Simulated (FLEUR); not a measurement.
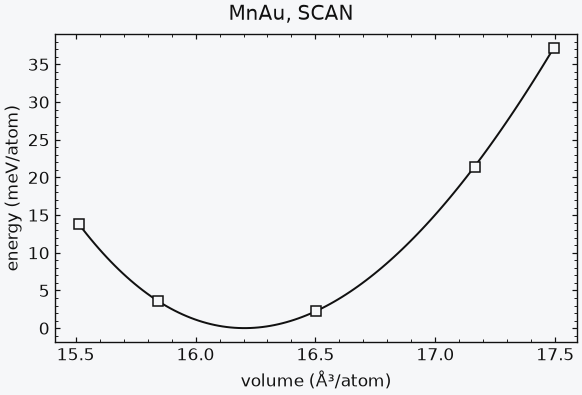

**Figure.** Energy against volume for MnAu, space group Pm-3m (No. 221).

A third-order Birch–Murnaghan fit gives V0 = 16.20 Å³/atom, B0 = 137 GPa and B′ = 5.5. The energy is 13.80 meV/atom at volume 15.51 Å³/atom and 37.19 meV/atom at 17.49 Å³/atom; the lowest computed point is at volume 16.50 Å³/atom (2.30 meV/atom).

Computed with FLEUR MaX-R8.1 (later development tree): all-electron LAPW DFT, collinear spins; energies at scaled volumes of the given cell, shape and fractions fixed, counted from the fit's minimum, third-order Birch-Murnaghan fit. Level: SCAN, collinear spin, no spin-orbit coupling.

k mesh 8×8×8; occupations Fermi–Dirac; smearing width 0.05 eV; potentials all electron; program settings basis FLAPW, kmax 4.15 1/bohr.

Cell as given: a = 3.208 Å, b = 3.208 Å, c = 3.208 Å, α = 90.00°, β = 90.00°, γ = 90.00°; 2 atoms.

Keep in mind: spin-orbit coupling left out, heavy elements.
